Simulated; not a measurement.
# BH3F (doublet): one geometry, many settings at distance B1–H4 along a hydrogen transfer = 1.333 Å

Aim: run BH3F (doublet) at one geometry under a spread of methods and options, and see what each costs and gives.

The runs use an electronic-structure code, Gaussian basis; the settings change from run to run.

14 further runs of the same task are left out: 9 for a known fault of the program, 4 that didn't finish, 1 set aside as unsound or not needed.

## (1) The system

The geometry derives from fragments relaxed apart (PBE0/def2-TZVP) and kept rigid, so it is no stationary point. A hydrogen atom is moved between rigid fragments.

5 atoms, charge 0, spin multiplicity 2.

Atoms are counted from 1 here; the program's logs count them from 0.

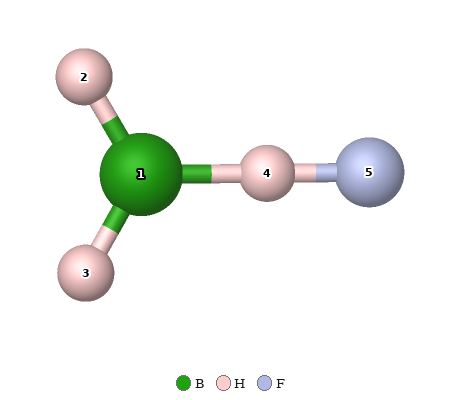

The geometry (boron green, hydrogen pink, fluorine light blue); atoms are numbered from 1 in the order of the file.

As a file:

```
atom     x (Å)     y (Å)    z (Å)
  B1  -1.40342   0.00000  0.00000
  H2  -2.00015   1.03357  0.00000
  H3  -2.00015  -1.03357  0.00000
  H4  -0.07042   0.00000  0.00000
  F5   1.01458   0.00000  0.00000
```

## (2) CCSD on ROHF/def2-SVP

Contents of in.yaml:

```yaml
crystal:
  periodic: [false, false, false]
  atoms:
    - {symbol: B, position_ang: [-1.403419, 0.000000, 0.000000]}
    - {symbol: H, position_ang: [-2.000153, 1.033571, 0.000000]}
    - {symbol: H, position_ang: [-2.000153, -1.033571, 0.000000]}
    - {symbol: H, position_ang: [-0.070419, 0.000000, 0.000000]}
    - {symbol: F, position_ang: [1.014581, 0.000000, 0.000000]}
basis:
  gaussian: {orbitals: def2-SVP}
magnetization: {spin_polarized: false, initial_magnetization: 1}
correlation: {method: ccsd, electrons: outside_noble_gas}
scf: {lower_state_search: light}
```

On the command line:

```console
dft run in.yaml --threads 1 --pin off --events-out ev --progress --plain --max-ram 2393MiB
```

What it wrote:

```text
Functional definition: HF
  name "HF"
  cite "Fock, Z. Phys. 61, 126 (1930) doi:10.1007/BF01340294"
  parent pbe
  exchange = exact_x
  correlation = 0
427 factors; integrals over basis functions are off by at most 1.3e-3 eV
mean field evaluation 1: about -3416.1581 eV, gradient 2.6e1 eV
mean field evaluation 2: about -3416.1761 eV, gradient 2.6e1 eV
mean field evaluation 4: about -3418.2298 eV, gradient 2.0e0 eV
mean field evaluation 8: about -3418.2646 eV, gradient 5.6e-2 eV
mean field evaluation 16: about -3417.3601 eV, gradient 2.2e1 eV
mean field evaluation 32: about -3415.1763 eV, gradient 1.8e0 eV
mean field evaluation 64: about -3413.4963 eV, gradient 1.2e1 eV
mean field evaluation 96: about -3413.9860 eV, gradient 1.8e1 eV
mean field evaluation 128: about -3414.4939 eV, gradient 5.1e0 eV
mean field evaluation 160: about -3418.2645 eV, gradient 9.1e-2 eV
mean field evaluation 192: about -3408.0663 eV, gradient 4.5e-3 eV
mean field evaluation 224: about -3409.7888 eV, gradient 6.6e-3 eV
mean field -3418.26464377 eV, -125.6189086755 hartree, gradient 1.9e-6 eV, S^2 0.750000; 5 other end points of the search recorded, 0 dependent functions left out
mean field evaluation 256: about -3418.4823 eV, gradient 5.4e-1 eV
determinant -3418.26464377 eV, -125.6189086755 hartree, with singles and doubles -3426.71543191 eV, -125.9294694114 hartree
determinant -3415.19423926 eV, -125.5060733909 hartree, with singles and doubles -3424.05757662 eV, -125.8317950314 hartree
determinant -3415.00236275 eV, -125.4990220594 hartree, with singles and doubles -3422.63210214 eV, -125.7794098102 hartree
determinant -3414.97651695 eV, -125.4980722439 hartree, with singles and doubles -3422.59605439 eV, -125.7780850800 hartree
2 core orbitals not correlated: weight in the atoms' cores, before any rotation towards them, 1.000 or more for the frozen orbitals, at most 0.000 for the correlated occupied ones
reference -3418.26464377 eV, -125.6189086755 hartree; 7, 6 occupied and 34, 35 virtual orbitals, 427 factors
second order -7.74090332 eV of doubles, -0.11546849 eV of singles
cycle   1  -8.45102947 eV  change   -2.4e-4 eV  update   7.7e-4
cycle   2  -8.45097007 eV  change    5.9e-5 eV  update   4.6e-4
cycle   3  -8.45081280 eV  change    1.6e-4 eV  update   2.8e-4
cycle   4  -8.45089687 eV  change   -8.4e-5 eV  update   6.7e-5
cycle   5  -8.45103036 eV  change   -1.3e-4 eV  update   2.5e-5
cycle   6  -8.45104140 eV  change   -1.1e-5 eV  update   6.5e-6
Total energy: -3426.71568517 eV, -125.9294787187 hartree
```

Run time: 2.2 s. Hardware: 1 thread of Arm Neoverse V2, shared host.

From the report: correlation -8.4510 eV; T1 0.019; largest double amplitude 0.04.

## (3) MP2 on ROHF/cc-pVDZ

in.yaml, as its differences from that of step 2:

```diff
@@ -9,5 +9,6 @@
 basis:
-  gaussian: {orbitals: def2-SVP}
+  gaussian: {orbitals: cc-pVDZ}
 magnetization: {spin_polarized: false, initial_magnetization: 1}
-correlation: {method: ccsd, electrons: outside_noble_gas}
+correlation: {method: mp2, electrons: outside_noble_gas}
+accuracy: high
 scf: {lower_state_search: light}
```

The command is unchanged.

What it wrote:

```text
Functional definition: HF
  name "HF"
  cite "Fock, Z. Phys. 61, 126 (1930) doi:10.1007/BF01340294"
  parent pbe
  exchange = exact_x
  correlation = 0
866 factors; integrals over basis functions are off by at most 3.6e-9 eV
mean field evaluation 1: about -3419.1758 eV, gradient 2.6e1 eV
mean field evaluation 2: about -3419.1941 eV, gradient 2.6e1 eV
mean field evaluation 4: about -3421.2248 eV, gradient 2.0e0 eV
mean field evaluation 8: about -3421.2597 eV, gradient 5.9e-2 eV
mean field evaluation 16: about -3415.1396 eV, gradient 3.6e1 eV
mean field evaluation 32: about -3419.2903 eV, gradient 3.8e0 eV
mean field -3421.25971478 eV, -125.7289755051 hartree, gradient 6.7e-8 eV, S^2 0.750000; 3 other end points of the search recorded, 0 dependent functions left out
mean field evaluation 64: about -3419.4826 eV, gradient 4.1e0 eV
2 core orbitals not correlated: weight in the atoms' cores, before any rotation towards them, 1.000 or more for the frozen orbitals, at most 0.000 for the correlated occupied ones
reference -3421.25971478 eV, -125.7289755051 hartree; 7, 6 occupied and 34, 35 virtual orbitals, 866 factors
second order -7.79463865 eV of doubles, -0.11746861 eV of singles
Total energy: -3429.17182204 eV, -126.0197400837 hartree
```

It took 0.75 s on 1 thread of Arm Neoverse V2, shared host.

## (4) MP2 on ROHF/cc-pVDZ

in.yaml, as its differences from that of step 3:

```diff
@@ -11,4 +11,3 @@
 magnetization: {spin_polarized: false, initial_magnetization: 1}
-correlation: {method: mp2, electrons: outside_noble_gas}
-accuracy: high
-scf: {lower_state_search: light}
+correlation: {method: mp2, electrons: all}
+output: {forces: true}
```

Launched as before.

What it wrote:

```text
Functional definition: HF
  name "HF"
  cite "Fock, Z. Phys. 61, 126 (1930) doi:10.1007/BF01340294"
  parent pbe
  exchange = exact_x
  correlation = 0
386 factors; integrals over basis functions are off by at most 1.7e-3 eV
mean field evaluation 1: about -3419.1756 eV, gradient 2.6e1 eV
mean field evaluation 2: about -3419.1943 eV, gradient 2.6e1 eV
mean field evaluation 4: about -3421.2244 eV, gradient 2.0e0 eV
mean field evaluation 8: about -3421.2597 eV, gradient 5.8e-2 eV
mean field evaluation 16: about -3418.0346 eV, gradient 5.1e-2 eV
mean field evaluation 32: about -3415.1394 eV, gradient 3.6e1 eV
mean field -3421.25969173 eV, -125.7289746580 hartree, gradient 9.7e-6 eV, S^2 0.750000; 3 other end points of the search recorded, 0 dependent functions left out
reference -3421.25969173 eV, -125.7289746580 hartree; 9, 8 occupied and 34, 35 virtual orbitals, 386 factors
second order -7.89885549 eV of doubles, -0.11769056 eV of singles
the calculation of the forces begins
mean field evaluation 64: about -3421.2597 eV, gradient 9.7e-6 eV
Total energy: -3429.27623778 eV, -126.0235772914 hartree
Atom 0 at    -1.403419     0.000000     0.000000 Å, force    -2.358241    -0.000000     0.000000 eV/Å
Atom 1 at    -2.000153     1.033571     0.000000 Å, force     0.306263     0.350510    -0.000000 eV/Å
Atom 2 at    -2.000153    -1.033571     0.000000 Å, force     0.306263    -0.350510    -0.000000 eV/Å
Atom 3 at    -0.070419     0.000000     0.000000 Å, force     2.034217    -0.000000    -0.000000 eV/Å
Atom 4 at     1.014581     0.000000     0.000000 Å, force    -0.288503     0.000000     0.000000 eV/Å
Dipole moment:    -0.507539     0.000000    -0.000000 e Å
```

Wall time 0.63 s (1 thread of Arm Neoverse V2, shared host).

## (5) MP2 on UHF/cc-pVDZ

in.yaml, as its differences from that of step 4:

```diff
@@ -10,4 +10,5 @@
   gaussian: {orbitals: cc-pVDZ}
-magnetization: {spin_polarized: false, initial_magnetization: 1}
-correlation: {method: mp2, electrons: all}
+magnetization: {spin_polarized: true, initial_magnetization: 1}
+hamiltonian: {pseudopotentials: {relativity: none}}
+correlation: {method: mp2, electrons: valence}
 output: {forces: true}
```

The command is unchanged.

What it wrote:

```text
Functional definition: HF
  name "HF"
  cite "Fock, Z. Phys. 61, 126 (1930) doi:10.1007/BF01340294"
  parent pbe
  exchange = exact_x
  correlation = 0
386 factors; integrals over basis functions are off by at most 1.7e-3 eV
mean field evaluation 1: about -3419.3420 eV, gradient 1.9e1 eV
mean field evaluation 2: about -3419.3627 eV, gradient 1.9e1 eV
mean field evaluation 4: about -3421.3742 eV, gradient 2.5e0 eV
mean field evaluation 8: about -3421.4914 eV, gradient 2.4e-1 eV
mean field evaluation 16: about -3414.6223 eV, gradient 2.7e1 eV
mean field evaluation 32: about -3414.6223 eV, gradient 2.7e1 eV
mean field -3421.49309854 eV, -125.7375521999 hartree, gradient 4.8e-6 eV, S^2 0.771041; 3 other end points of the search recorded, 0 dependent functions left out
2 core orbitals not correlated: weight in the atoms' cores, before any rotation towards them, 1.000 or more for the frozen orbitals, at most 0.000 for the correlated occupied ones
reference -3421.49309854 eV, -125.7375521999 hartree; 7, 6 occupied and 34, 35 virtual orbitals, 386 factors
second order -7.57217436 eV of doubles, -0.00000000 eV of singles
the calculation of the forces begins
Total energy: -3429.06527289 eV, -126.0158244749 hartree
Atom 0 at    -1.403419     0.000000     0.000000 Å, force    -2.844987     0.000000     0.000000 eV/Å
Atom 1 at    -2.000153     1.033571     0.000000 Å, force     0.348228     0.365972    -0.000000 eV/Å
Atom 2 at    -2.000153    -1.033571     0.000000 Å, force     0.348228    -0.365972    -0.000000 eV/Å
Atom 3 at    -0.070419     0.000000     0.000000 Å, force     3.335587    -0.000000    -0.000000 eV/Å
Atom 4 at     1.014581     0.000000     0.000000 Å, force    -1.187056     0.000000     0.000000 eV/Å
Dipole moment:    -0.577392     0.000000    -0.000000 e Å
```

It took 0.51 s on 1 thread of Arm Neoverse V2, shared host.

From the report: ⟨S²⟩ of the determinant 0.771 (pure doublet: 0.75).

## (6) MRCISD+Q(relaxed)(11,7)/STO-3G

in.yaml, as its differences from that of step 5:

```diff
@@ -9,6 +9,5 @@
 basis:
-  gaussian: {orbitals: cc-pVDZ}
-magnetization: {spin_polarized: true, initial_magnetization: 1}
-hamiltonian: {pseudopotentials: {relativity: none}}
-correlation: {method: mp2, electrons: valence}
-output: {forces: true}
+  gaussian: {orbitals: STO-3G}
+magnetization: {spin_polarized: false, initial_magnetization: 1}
+correlation: {method: fic_mrcisd_q_relaxed, electrons: outside_noble_gas, active_space: {window: {electrons: 11, orbitals: 7}}}
+scf: {lower_state_search: off}
```

Launched as before.

What it wrote:

```text
Functional definition: HF
  name "HF"
  cite "Fock, Z. Phys. 61, 126 (1930) doi:10.1007/BF01340294"
  parent pbe
  exchange = exact_x
  correlation = 0
these checks for a lower state are left out or cut short: stability, starts, cluster_reference, orbital_swaps, neighbouring_geometries, increment
170 factors; integrals over basis functions are off by at most 4.1e-5 eV
mean field evaluation 1: about -3369.8140 eV, gradient 1.9e1 eV
mean field evaluation 2: about -3369.8589 eV, gradient 1.9e1 eV
mean field evaluation 4: about -3373.3250 eV, gradient 2.2e0 eV
mean field evaluation 8: about -3373.4580 eV, gradient 1.2e-1 eV
mean field -3373.45814632 eV, -123.9723002653 hartree, gradient 3.2e-6 eV, S^2 0.750000; 0 other end points of the search recorded, 0 dependent functions left out
reference -3373.45814632 eV, -123.9723002653 hartree; 9, 8 occupied and 4, 5 virtual orbitals, 170 factors
state -3374.40753972 eV, -124.0071898291 hartree
contracted CI cycle   1: correlation 0.00000000 eV, 0.0000000000 hartree, residual 6.86e0 eV
contracted CI cycle   2: correlation -1.03115696 eV, -0.0378943192 hartree, residual 1.24e0 eV
contracted CI cycle   3: correlation -1.06725086 eV, -0.0392207457 hartree, residual 3.39e-1 eV
contracted CI cycle   4: correlation -1.07022567 eV, -0.0393300681 hartree, residual 1.75e-1 eV
contracted CI cycle   5: correlation -1.07103009 eV, -0.0393596300 hartree, residual 6.80e-2 eV
contracted CI cycle   6: correlation -1.07113643 eV, -0.0393635378 hartree, residual 2.72e-2 eV
contracted CI cycle   7: correlation -1.07115198 eV, -0.0393641092 hartree, residual 1.11e-2 eV
contracted CI cycle   8: correlation -1.07115423 eV, -0.0393641918 hartree, residual 3.65e-3 eV
contracted CI cycle   9: correlation -1.07115448 eV, -0.0393642011 hartree, residual 1.30e-3 eV
state -3374.40753972 eV, -124.0071898291 hartree; corrected -3375.50706234 eV, -124.0475965403 hartree
Total energy: -3375.50706234 eV, -124.0475965403 hartree
Checks for a lower state left out: stability, starts, cluster_reference, orbital_swaps, neighbouring_geometries, increment
```

Run time: 0.72 s. Hardware: 1 thread of Arm Neoverse V2, shared host.

From the report: 60 determinants; active occupations 2.00, 2.00, 2.00, 2.00, 1.97, 1.00, 0.03.

(Continued in part 2 of 2.)
